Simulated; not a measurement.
**SrLaAlO4 (I4mm): melt, quench and glass**

Aim: pack the atoms of SrLaAlO4 (I4mm) at random at 1.08 times the crystal's volume, melt them at 2805 K, quench, and relax to a glass.

Method: DFT PBE, scalar-relativistic, plane waves, PAW.

## (1) The starting structure

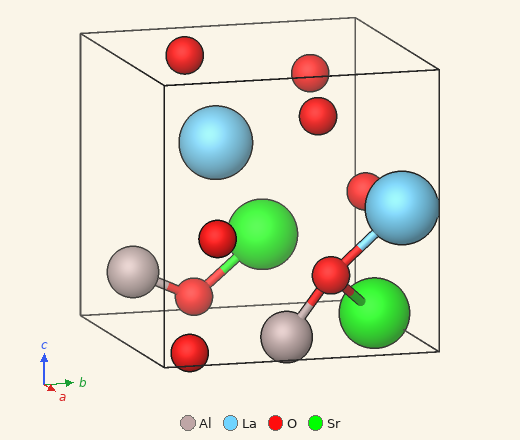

Start, viewed slightly off an axis; aluminium light grey, lanthanum blue, oxygen red, strontium green. Each atom of the cell is drawn once.

Structure file:

```cif
data_structure
_symmetry_space_group_name_H-M 'P 1'
_symmetry_Int_Tables_number 1
_cell_length_a 5.8039
_cell_length_b 5.8039
_cell_length_c 5.8039
_cell_angle_alpha 90.000
_cell_angle_beta 90.000
_cell_angle_gamma 90.000
_cell_volume 195.50
loop_
_atom_site_label
_atom_site_type_symbol
_atom_site_fract_x
_atom_site_fract_y
_atom_site_fract_z
_atom_site_occupancy
Al1 Al 0.65625 0.52366 0.99811 1
Al2 Al 0.07946 0.14051 0.14394 1
La1 La 0.25861 0.38733 0.62163 1
La2 La 0.76841 0.90910 0.45473 1
O1 O 0.18605 0.75313 0.83389 1
O2 O 0.33367 0.90975 0.43292 1
O3 O 0.84502 0.21480 0.39826 1
O4 O 0.81728 0.12178 0.99402 1
O5 O 0.45486 0.21431 0.97696 1
O6 O 0.58652 0.65925 0.76060 1
O7 O 0.07153 0.36491 0.04217 1
O8 O 0.72869 0.66297 0.22241 1
Sr1 Sr 0.05979 0.61746 0.24708 1
Sr2 Sr 0.46908 0.90038 0.02712 1
```

The host was relaxed before at PBE: a = 3.796 Å, b = 3.796 Å, c = 12.561 Å, α = 90.00°, β = 90.00°, γ = 90.00° (conventional cell), 12.930 Å³/atom.

## (2) Relaxing the overlaps of the random packing

Contents of input.yaml:

```yaml
crystal:
  lattice:
    - [5.8038575126, 0.0, 0.0]
    - [0.0, 5.8038575126, 0.0]
    - [0.0, 0.0, 5.8038575126]
  atoms:
    - { symbol: Al, position: [0.6562485383, 0.5236565771, 0.9981139442] }
    - { symbol: Al, position: [0.0794594948, 0.1405146226, 0.1439419151] }
    - { symbol: La, position: [0.2586070796, 0.3873319907, 0.6216313659] }
    - { symbol: La, position: [0.7684142775, 0.9091031982, 0.4547307747] }
    - { symbol: O, position: [0.1860531844, 0.7531276443, 0.833890431] }
    - { symbol: O, position: [0.3336740534, 0.9097525588, 0.4329225316] }
    - { symbol: O, position: [0.8450218056, 0.2147978554, 0.3982621544] }
    - { symbol: O, position: [0.8172787194, 0.1217781787, 0.9940206797] }
    - { symbol: O, position: [0.454864472, 0.2143126791, 0.9769572645] }
    - { symbol: O, position: [0.5865175183, 0.6592537786, 0.7606030846] }
    - { symbol: O, position: [0.0715293065, 0.3649088469, 0.0421664272] }
    - { symbol: O, position: [0.7286922476, 0.6629688827, 0.2224100879] }
    - { symbol: Sr, position: [0.0597890374, 0.617460677, 0.2470770918] }
    - { symbol: Sr, position: [0.4690756349, 0.9003805568, 0.0271224519] }
basis:
  ecutwfc: 420
kpoints:
  mp_grid: { grid: [1, 1, 1] }
hamiltonian:
  xc: pbe
scf:
  occupations: { method: gaussian, width: 0.1 }
  convergence: { dr2_threshold: 0.0001 }
output:
  forces: true
  stress: false
  eigenvalues: true
relax:
  adjacent_minimum: "off"
  f_tol: 0.3
  max_steps: 10
```

Launch:

```sh
dft run input.yaml --threads 8 --pin off --max-ram 14336MiB --backend cpu --events-out ev --progress --plain --runs-dir out
```

Output:

```text
Warning: scf.convergence.dr2_threshold = 1e-4 eV is looser than this run's default, which is 1e-7 eV or tighter. The error in the forces grows as the threshold's square root, so leave the key out unless less accurate forces are enough
Warning: RAYON_NUM_THREADS=8 ignored (pool sized by the plan → 8); use --threads N
Engine: dft, aarch64-unknown-linux-gnu
Pseudopotentials: kind: paw
Pseudopotential: Al, paw, valence charge 3, recommended cutoff 420 eV (normal), Al.paw
Pseudopotential: La, paw, valence charge 11, recommended cutoff 420 eV (normal), La.paw
Pseudopotential: O, paw, valence charge 6, recommended cutoff 420 eV (normal), O.paw
Pseudopotential: Sr, paw, valence charge 10, recommended cutoff 420 eV (normal), Sr.paw
Functional definition: PBE
  parameter kappa = 0.804
  parameter beta = 0.06672455060314922
  exchange = pbe_x(kappa = kappa, mu = beta*pi^2/3)
  correlation = pbe_c(beta = beta)
Crystal: 14 atoms, lattice volume = 195.502 Å³
Basis set: ecut = 420 eV, 3887 PW (Γ), exchange–correlation on 80×80×80 points (8 copies of the dense FFT grid, shifted against one another)
Bands: 62, of which v1, the nominal top of the filled ones, is band 48 counted from 1 (47 counted from 0)
Symmetry: 1 space group operations
Space group: P1 (ITA 1), of the structure as read, at distance tolerance 5.8e-5 Å
k-points: 1
Non-local potential: Al, projectors of the file, l = 0: 2, l = 1: 2, l = 2: 1
Non-local potential: La, projectors of the file, l = 0: 3, l = 1: 2, l = 2: 2, l = 3: 3
Non-local potential: O, projectors of the file, l = 0: 2, l = 1: 2, l = 2: 1
Non-local potential: Sr, projectors of the file, l = 0: 3, l = 1: 2, l = 2: 2
PAW form: soft (Blöchl's): semilocal exchange-correlation on the pseudo side does not see the compensation charge
PAW one-centre angular grid: Al, 110 points (default); XC on 64 Gauss nodes
PAW one-centre angular grid: La, 590 points (default); XC on 64 Gauss nodes
PAW one-centre angular grid: O, 110 points (default); XC on 64 Gauss nodes
PAW one-centre angular grid: Sr, 110 points (default); XC on 64 Gauss nodes
Initial density: superposition of atomic densities (neutral atoms: chi_scale 0, normalization atom), corrected by the library's trained network
Initial wavefunctions: pseudopotential atomic-orbital guess
Functional: x = pbe(κ = 0.804, μ = 0.2195149727645171), c = pbe(β = 0.06672455060314922)
SCF iter   1: F=—  HF=-25195.660684 eV  |F-HF|=—  |Δ(HF+E_count)|=         —  Δρ=1.99e-2  dr2=1.06e0  ethr=1.77e-3  ⟨swp⟩=8.0  Hψ=359  notcnv=0
preconditioner: auto → Resta (q_TF=auto, 2.423 Å⁻¹)  ε∞=5.7  [insulator: Δε(μ)=0.707 eV  Ē_g=11.531 eV  σ=0.100 eV  W_gap=1.00  n_scr=56 (ndim 8)  ℏωp=24.9 eV  f_vac=0.019  D(μ)=0.00/eV (n_scr^D=0)  ε∞_Penn≈5.7]
SCF iter   2: F=—  HF=-25195.555225 eV  |F-HF|=—  |Δ(HF+E_count)|=   1.05e-1  Δρ=2.34e-2  dr2=1.05e0  ethr=1.11e-3  ⟨swp⟩=3.0  Hψ=127  notcnv=0  defer=4
preconditioner: auto → LDOS  [insulator: Δε(μ)=0.300 eV  Ē_g=11.319 eV  σ=0.100 eV  W_gap=0.97  n_scr=56 (ndim 8)  ℏωp=24.9 eV  f_vac=0.021  D(μ)=2.38/eV (n_scr^D=6)  ε∞_Penn≈5.8  β→1.0]
SCF iter   3: F=—  HF=-25195.476466 eV  |F-HF|=—  |Δ(HF+E_count)|=   7.88e-2  Δρ=5.05e-3  dr2=4.84e-2  ethr=1.09e-3  ⟨swp⟩=2.0  Hψ=73  notcnv=0  defer=4
SCF iter   4: F=—  HF=-25195.490677 eV  |F-HF|=—  |Δ(HF+E_count)|=   1.42e-2  Δρ=6.83e-3  dr2=1.20e-1  ethr=5.04e-5  ⟨swp⟩=2.0  Hψ=126  notcnv=0  defer=4
SCF iter   5: F=—  HF=-25195.475014 eV  |F-HF|=—  |Δ(HF+E_count)|=   1.57e-2  Δρ=1.80e-3  dr2=7.01e-3  ethr=5.04e-5  ⟨swp⟩=2.0  Hψ=101  notcnv=0  defer=4
SCF iter   6: F=—  HF=-25195.474274 eV  |F-HF|=—  |Δ(HF+E_count)|=   7.40e-4  Δρ=7.37e-4  dr2=1.17e-3  ethr=7.30e-6  ⟨swp⟩=2.0  Hψ=81  notcnv=0  defer=4
SCF iter   7: F=—  HF=-25195.474274 eV  |F-HF|=—  |Δ(HF+E_count)|=   2.42e-7  Δρ=5.15e-4  dr2=5.54e-4  ethr=1.22e-6  ⟨swp⟩=2.0  Hψ=107  notcnv=0  defer=4
SCF iter   8: F=-25195.474229 eV  HF=-25195.474237 eV  |F-HF|=8.33e-6  |Δ(HF+E_count)|=   3.63e-5  Δρ=1.47e-4  dr2=3.30e-5  ethr=1.04e-7  ⟨swp⟩=13.0  Hψ=376  notcnv=0
SCF 1 converged in 8 iterations: F = -25195.474229 eV  dr2 = 3.30e-5
relax step   1: F+E_penalty+E_count = -25195.47422904 eV  Δ(F+E_penalty+E_count) = +0.000e0 eV  max|allowed force component| = 1.226e1 eV/Å  Δτ_max = 0.0000 Å  (8 SCF iters, accepted)
[... 13 lines left out ...]
relax step   2: F+E_penalty+E_count = -25204.11701757 eV  Δ(F+E_penalty+E_count) = -8.643e0 eV  max|allowed force component| = 8.136e0 eV/Å  Δτ_max = 0.1949 Å  (8 SCF iters, accepted)
[... 22 lines left out ...]
relax step   4: F+E_penalty+E_count = -25212.40706314 eV  Δ(F+E_penalty+E_count) = -2.850e0 eV  max|allowed force component| = 2.474e0 eV/Å  Δτ_max = 0.1948 Å  (7 SCF iters, accepted)
[... 1 line left out ...]
relax step   6: F+E_penalty+E_count = -25214.79348249 eV  Δ(F+E_penalty+E_count) = -7.852e-1 eV  max|allowed force component| = 9.950e-1 eV/Å  Δτ_max = 0.2000 Å  (7 SCF iters, accepted)
[... 1 line left out ...]
relax step   8: F+E_penalty+E_count = -25215.90760600 eV  Δ(F+E_penalty+E_count) = -5.457e-1 eV  max|allowed force component| = 1.006e0 eV/Å  Δτ_max = 0.2000 Å  (6 SCF iters, accepted)
[... 19 lines left out ...]
relax step  10: F+E_penalty+E_count = -25217.30067934 eV  Δ(F+E_penalty+E_count) = -6.415e-1 eV  max|allowed force component| = 7.864e-1 eV/Å  Δτ_max = 0.1929 Å  (6 SCF iters, accepted)
Step failed. What follows is not a result of the run: it is the report of the last solve that finished, which converged after 6 SCF iterations.
Free energy (F): -25217.300679 eV
Harris-Foulkes:  -25217.300711 eV  (|F-HF|=3.14e-5)
Internal energy: -25217.300679 eV  (E = F + TS)
E sigma→0 (E₀):  -25217.300679 eV
Fermi energy:    10.598736 eV
--- Per-component energies (eV) ---
  E_band       = -110.224137
  E_kinetic    = 2370.665599
  E_local      = -4633.063104  (includes V_loc(G=0)·N_el)
  E_nonlocal   = 1004.610278
  E_hartree    = 1554.246196
  E_xc         = -1312.984131
  E_vxc        = -1454.000264  (∫ρ·V_xc dr)
  E_paw        = -18426.806024  (= ΣΔE_a)
  E_vpaw       = -507.056467  (= ΣTr[D̂ρ^β])
  E_aug_tail   = 0.019661  (compensation charges beyond the density's cutoff)
  E_ewald      = -5773.989154
  E_smearing   = -0.000000  (= −TS)
  E_closure    = -0.000000  (closes the sum)
  Σ components = -25217.300679   (vs F -25217.300679, Δ=0.00e0)
--- Forces (eV/Å), atoms counted from 1 ---
  atom   1  Al    -0.36422894     0.43431539     0.30992721
  atom   2  Al    -0.31530603    -0.01085250     0.59901085
  atom   3  La     0.29274723    -0.01668303    -0.78031953
  atom   4  La     0.38344100     0.68881555     0.30984871
  atom   5  O      0.19318970    -0.16262423     0.01411952
  atom   6  O      0.05087511     0.28615995    -0.11358260
  atom   7  O      0.14881288     0.12568109    -0.19634559
  atom   8  O      0.25816316    -0.05393167     0.32462533
  atom   9  O      0.78678017    -0.48960456    -0.46480088
  atom  10  O     -0.22560213    -0.05285958     0.11304479
  atom  11  O      0.28330932    -0.00829770    -0.25449944
  atom  12  O     -0.45401887    -0.64997230    -0.26989890
  atom  13  Sr    -0.48811139    -0.03026199     0.23263682
  atom  14  Sr    -0.54502429    -0.06009736     0.17904117
  max |Σ_I F_I| component: 5.03e-3 eV/Å
--- Band table (eV) ---
[... 1 line left out ...]
End of that report.
Error: geometry relaxation did not converge after 10 steps: max|allowed force component| = 7.86e-1 eV/Å (threshold 3.0e-1). Raise `relax.max_steps` over both its present limit and 10, loosen `relax.f_tol`, or start from a geometry closer to equilibrium. Where this run's directory can be resumed (`checkpoint.write`), a resume goes on for up to `relax.max_steps` more
```

Wall time 4.9 s (8 threads of Arm Neoverse V2, shared host); peak memory 0.39 GiB.

Relaxation path:

| step | energy from step 1 (eV/cell) | largest force component (eV/Å) |
| --- | --- | --- |
| 1 | 0.0000 | 12.2633 |
| 2 | -8.6428 | 8.1363 |
| 3 | -14.0832 | 5.1775 |
| 4 | -16.9328 | 2.4741 |
| 5 | -18.5341 | 1.5518 |
| 6 | -19.3193 | 0.9950 |
| 7 | -19.8877 | 0.8751 |
| 8 | -20.4334 | 1.0061 |
| 9 | -21.1849 | 0.9475 |
| 10 | -21.8265 | 0.7864 |

Step 1 is the start. After 10 steps the program gave up without meeting its thresholds.

The atom that moved most is La4, by 1.12 Å.

## (3) The hot run at 2805 K

Contents of input.yaml:

```yaml
crystal:
  lattice:
    - [5.8038575126, 0.0, 0.0]
    - [0.0, 5.8038575126, 0.0]
    - [0.0, 0.0, 5.8038575126]
  atoms:
    - { symbol: Al, position: [0.7049223712, 0.3882369605, 1.0019275951] }
    - { symbol: Al, position: [0.083528584, 0.1871048691, 0.1796336312] }
    - { symbol: La, position: [0.2904252898, 0.4111437944, 0.6389031764] }
    - { symbol: La, position: [0.7917416977, 0.9449287802, 0.6425462706] }
    - { symbol: O, position: [0.1232092618, 0.7718213258, 0.6816426819] }
    - { symbol: O, position: [0.2982597344, 1.0350893327, 0.3253220803] }
    - { symbol: O, position: [0.9398907517, 0.2688804811, 0.4421066497] }
    - { symbol: O, position: [0.8604587534, 0.0264551636, 1.0343499969] }
    - { symbol: O, position: [0.4567979132, 0.2246404219, 0.9147619473] }
    - { symbol: O, position: [0.6529684769, 0.592523678, 0.7716154282] }
    - { symbol: O, position: [0.0316425756, 0.4215072466, -0.0057251578] }
    - { symbol: O, position: [0.6268791045, 0.5683283907, 0.2455933828] }
    - { symbol: Sr, position: [0.0038974079, 0.6992115143, 0.260513632] }
    - { symbol: Sr, position: [0.450603757, 0.8394758123, 0.0206586739] }
basis:
  ecutwfc: 420
kpoints:
  mp_grid: { grid: [1, 1, 1] }
hamiltonian:
  xc: pbe
scf:
  occupations: { method: gaussian, width: 0.1 }
  convergence: { dr2_threshold: 1.0e-06 }
output:
  forces: true
  stress: true
  eigenvalues: true
md:
  timestep: 2.0
  n_steps: 240
  ensemble: nvt_langevin
  friction: 0.04
  temperature: 2805
  initial_velocities: maxwell_boltzmann
  seed: 194562
```

Launch:

```sh
dft run input.yaml --threads 8 --pin off --max-ram 14336MiB --backend cpu --events-out ev --progress --plain --runs-dir out
```

Output, shortened:

```text
Warning: md: disabling space-group detection — thermal motion breaks the input geometry's symmetry, so no spatial operation reduces the k-mesh or symmetrises the density; time reversal is kept, so that k and −k are solved as one point where they differ and the mesh holds both, and exact [...]
Warning: scf.convergence.dr2_threshold = 1e-6 eV is looser than this run's default, which is 1e-7 eV or tighter. The error in the forces grows as the threshold's square root, so leave the key out unless less accurate forces are enough
Warning: output.stress: scf.convergence.dr2_threshold = 1e-6 eV is looser than the 1.4e-9 eV advised for a printed stress (1e-10 eV for each atom of the cell: 14). What an SCF threshold leaves in a stress goes as its square root, and in the free energy as the threshold itself, and one [...]
Warning: RAYON_NUM_THREADS=8 ignored (pool sized by the plan → 8); use --threads N
[...]
md step     0: t =     0.00 fs  T =  2604.6 K  F+E_penalty+E_count = -25217.30071614 eV  E_kin = 4.713466 eV  P_inst = 17.3082 GPa  (8 SCF iters)
[...]
md step     9: t =    18.00 fs  T =  2087.3 K  F+E_penalty+E_count = -25214.01312064 eV  E_kin = 3.777249 eV  P_inst = 24.5978 GPa  (6 SCF iters)
[...]
md step    18: t =    36.00 fs  T =  2226.7 K  F+E_penalty+E_count = -25213.26796949 eV  E_kin = 4.029601 eV  P_inst = 24.1024 GPa  (7 SCF iters)
[...]
md step    27: t =    54.00 fs  T =  3637.8 K  F+E_penalty+E_count = -25214.67299721 eV  E_kin = 6.583081 eV  P_inst = 23.2703 GPa  (7 SCF iters)
[...]
md step    34: t =    68.00 fs  T =  3467.5 K  F+E_penalty+E_count = -25214.15099792 eV  E_kin = 6.274854 eV  P_inst = 26.2282 GPa  (6 SCF iters)
md step    35: t =    70.00 fs  T =  4106.4 K  F+E_penalty+E_count = -25214.57920821 eV  E_kin = 7.431151 eV  P_inst = 26.6915 GPa  (6 SCF iters)
```

## (4) More of the same log: melt, thermostat set to 2805 K

The log, continued, shortened:

```text
md step    36: t =    72.00 fs  T =  5089.1 K  F+E_penalty+E_count = -25214.87570136 eV  E_kin = 9.209411 eV  P_inst = 27.6404 GPa  (6 SCF iters)
[...]
md step    65: t =   130.00 fs  T =  2510.6 K  F+E_penalty+E_count = -25214.25833541 eV  E_kin = 4.543322 eV  P_inst = 25.0954 GPa  (6 SCF iters)
[...]
md step    94: t =   188.00 fs  T =  2331.5 K  F+E_penalty+E_count = -25215.24038921 eV  E_kin = 4.219242 eV  P_inst = 20.7256 GPa  (6 SCF iters)
[...]
md step   123: t =   246.00 fs  T =  3392.8 K  F+E_penalty+E_count = -25214.91227263 eV  E_kin = 6.139821 eV  P_inst = 27.1309 GPa  (6 SCF iters)
[...]
md step   152: t =   304.00 fs  T =  2867.6 K  F+E_penalty+E_count = -25216.15658562 eV  E_kin = 5.189253 eV  P_inst = 19.4000 GPa  (6 SCF iters)
md step   153: t =   306.00 fs  T =  2646.4 K  F+E_penalty+E_count = -25216.43032220 eV  E_kin = 4.789119 eV  P_inst = 18.7999 GPa  (6 SCF iters)
```

## (5) More of the same log: melt, thermostat set to 2805 K

Output, continued, shortened:

```text
md step   154: t =   308.00 fs  T =  2577.5 K  F+E_penalty+E_count = -25216.57413142 eV  E_kin = 4.664333 eV  P_inst = 18.4463 GPa  (6 SCF iters)
[...]
md step   175: t =   350.00 fs  T =  3160.4 K  F+E_penalty+E_count = -25215.67736556 eV  E_kin = 5.719118 eV  P_inst = 21.3151 GPa  (7 SCF iters)
[...]
md step   196: t =   392.00 fs  T =  3228.3 K  F+E_penalty+E_count = -25216.37970002 eV  E_kin = 5.842094 eV  P_inst = 20.5065 GPa  (6 SCF iters)
[...]
  atom   7  O      0.45123593    -1.29940216     0.76132333
  atom   8  O     -2.00199228     1.93731965    -0.40157974
[...]
--- Stress (GPa, compression-positive) ---
       13.028837      -0.190456       4.476450
       -0.190458      17.111250      -1.892323
        4.476457      -1.892319      19.301723
  P = ⅓ Tr σ = 16.4806 GPa (164.806 kbar)
--- Band table (eV) ---
[...]
--- MD trajectory: 240 steps, t = 0.0 → 480.0 fs ---
  final state: T = 3594.6 K   F+E_penalty+E_count = -25218.04984209 eV   E_kin = 6.504871 eV
```

Wall time 85 s (8 threads of Arm Neoverse V2, shared host); peak memory 0.41 GiB.

## (6) What the atoms did

The trajectory, every 10 steps (energies from step 0); msd is the mean square displacement from the start, the centre of mass held:

| time (fs) | T (K) | potential energy change (meV/atom) | pressure (GPa) | msd O (Å²) | msd Al (Å²) | msd Sr (Å²) | msd La (Å²) |
| --- | --- | --- | --- | --- | --- | --- | --- |
| 0.0 | 2605 | 0.0 | 17.3 | 0.000 | 0.000 | 0.000 | 0.000 |
| 20.0 | 1937 | 227.7 | 23.9 | 0.111 | 0.015 | 0.020 | 0.012 |
| 40.0 | 2258 | 298.9 | 25.0 | 0.142 | 0.075 | 0.045 | 0.029 |
| 60.0 | 2280 | 251.4 | 23.1 | 0.194 | 0.039 | 0.122 | 0.046 |
| 80.0 | 2562 | 204.8 | 26.6 | 0.333 | 0.106 | 0.201 | 0.027 |
| 100.0 | 2462 | 230.2 | 26.4 | 0.351 | 0.097 | 0.302 | 0.039 |
| 120.0 | 2435 | 140.7 | 22.6 | 0.262 | 0.106 | 0.351 | 0.036 |
| 140.0 | 2518 | 111.6 | 22.1 | 0.313 | 0.092 | 0.269 | 0.024 |
| 160.0 | 2765 | 153.6 | 25.2 | 0.438 | 0.057 | 0.190 | 0.027 |
| 180.0 | 3182 | 115.7 | 25.2 | 0.417 | 0.215 | 0.184 | 0.019 |
| 200.0 | 3144 | 94.4 | 18.1 | 0.367 | 0.287 | 0.225 | 0.035 |
| 220.0 | 2860 | 226.1 | 21.9 | 0.487 | 0.237 | 0.292 | 0.084 |
| 240.0 | 3368 | 150.6 | 26.3 | 0.619 | 0.297 | 0.295 | 0.130 |
| 260.0 | 3953 | 200.8 | 31.4 | 0.722 | 0.712 | 0.346 | 0.145 |
| 280.0 | 3234 | 186.8 | 23.3 | 0.619 | 1.134 | 0.458 | 0.172 |
| 300.0 | 2401 | 148.5 | 20.1 | 0.821 | 1.240 | 0.682 | 0.139 |
| 320.0 | 2888 | 106.9 | 21.4 | 0.907 | 0.736 | 0.689 | 0.145 |
| 340.0 | 2982 | 45.9 | 22.0 | 0.890 | 0.731 | 0.667 | 0.162 |
| 360.0 | 3064 | 128.5 | 22.1 | 0.985 | 0.737 | 0.838 | 0.122 |
| 380.0 | 2091 | 77.6 | 19.9 | 1.117 | 0.751 | 0.944 | 0.130 |
| 400.0 | 2299 | 64.9 | 17.9 | 1.221 | 0.721 | 0.934 | 0.109 |
| 420.0 | 2131 | 160.7 | 24.2 | 1.352 | 0.714 | 0.792 | 0.080 |
| 440.0 | 2723 | 202.2 | 19.1 | 1.404 | 0.642 | 0.607 | 0.077 |
| 460.0 | 2517 | 43.1 | 16.5 | 1.341 | 0.481 | 0.430 | 0.076 |
| 480.0 | 3595 | -53.5 | 20.0 | 1.163 | 0.570 | 0.230 | 0.080 |

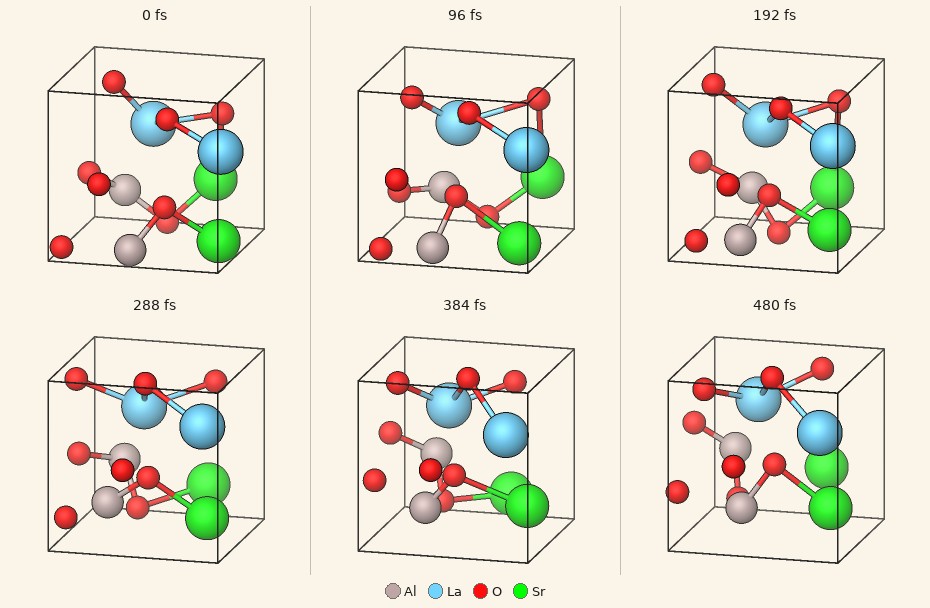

Six frames of the run, seen slightly off an axis. Each atom of the cell is drawn once. Atoms are followed across the cell's faces. Sticks are the contacts of the first frame, kept unless stretched by 40 %.

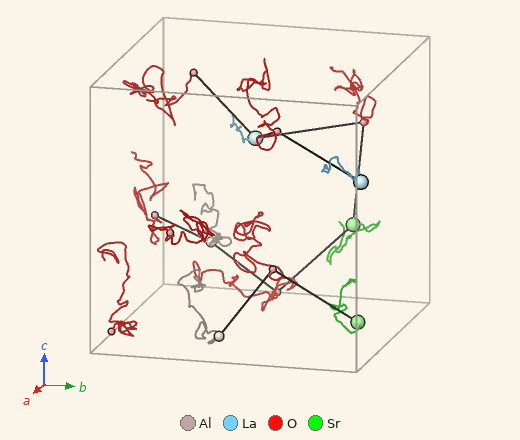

The track of every atom over the whole run, drawn from its starting place (pale balls).

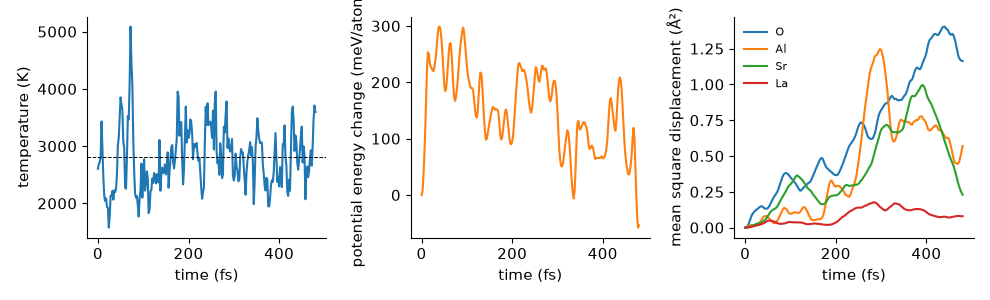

Time series of the run, each on its own scale. The dashed line is the set temperature.

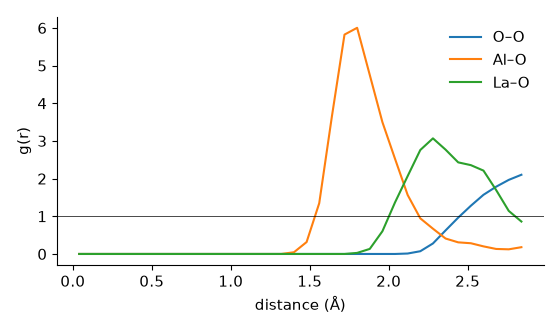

Pair distribution functions over the second half of the run, in bins of 0.08 Å, lightly smoothed, out to 2.9 Å.

First peaks of g(r) (not always the tallest), and, where a minimum follows, the mean number of second-named atoms round a first-named one up to the next minimum:

| pair | peak (Å) | height | minimum (Å) | neighbours |
| --- | --- | --- | --- | --- |
| Al–O | 1.80 | 6.0 | - | - |
| La–O | 2.28 | 3.1 | - | - |

(Part 1 of 4 ends here.)
